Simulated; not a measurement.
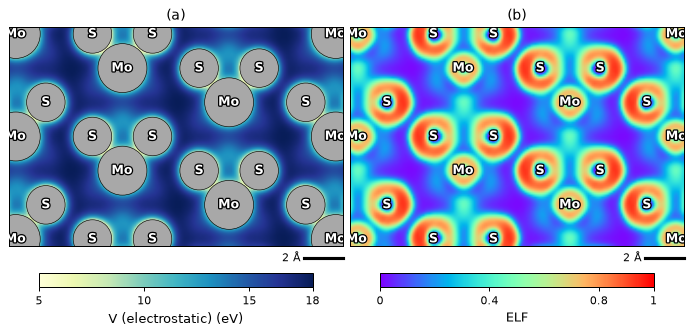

Figure 1: MoS2. (a) electrostatic potential energy of an electron; (b) ELF on the (110) plane of the conventional cell. Grey discs cover the atomic cores in the potential map.

Space group R3m; computed pressure about 10 GPa in this cell; computed without spin polarisation.

Computed with DFT, LDA, PAW with the program's default frozen-core files, scalar-relativistic; relaxation of cell and atoms.

Core electrons are frozen (PAW), and the valence fields are smoothed inside the atomic spheres.

Input

```
crystal:
  lattice:
    - [1.56314456117, 0.90248193318, 5.99059244938]
    - [-1.56314456117, 0.90248193318, 5.99059244938]
    - [0.0, -1.80496386635, 5.99059244938]
  atoms:
    - { symbol: Mo, position: [8.4921442e-05, 8.4921442e-05, 8.4921442e-05] }
    - { symbol: S, position: [0.247101955236, 0.247101955236, 0.247101955236] }
    - { symbol: S, position: [0.419813123323, 0.419813123323, 0.419813123323] }
kpoints:
  mp_grid: { grid: [8, 8, 8] }
scf:
  occupations: { method: fixed }
hamiltonian:
  xc: lda
  pseudopotentials: { kind: paw }
relax:
  f_tol: 0.002
  max_steps: 80
  cell: { p_target: 10 }
output:
  forces: true
  stress: true
  write_density: true
  write_potential: true
  elf: true
  volumetric_format: npy
```

Run with:

```sh
dft run input.yaml --threads 1 --pin off --max-ram 3072MiB --backend cpu --events-out ev --progress --plain --runs-dir out
```

Below, planes, directions and counts refer to the conventional cell (a = 3.07 Å, b = 3.07 Å, c = 16.57 Å, α = 90.00°, β = 90.00°, γ = 120.00°).

The fields are those of the run's last geometry, not of the input's.

Interpret the plot.

The section cuts through Mo and S sites.
Mo–S (2.35 Å): the ELF peaks at about 0.85 in the valence shell of S, 0.8 Å from its nucleus, and is about 0.45 at the midpoint.
The features right at Mo lie inside the PAW spheres, where the map follows smoothed inner orbitals and isn't to be read closely.
Outside the cores the potential energy rises away from the atoms and is highest about 2.1 Å from the nearest atoms; its zero is arbitrary.

Does the calculation make it a metal, or give it a gap?

It is gapped, with a Kohn–Sham gap of 0.31 eV on the k-point mesh, an upper bound to the gap of this method.

Cost: the LDA relaxation behind this (3 atoms in its input) took 42 s of wall time on one thread of Arm Neoverse V1, with a peak memory of 0.37 GiB. The host was shared, and the program was a development build.
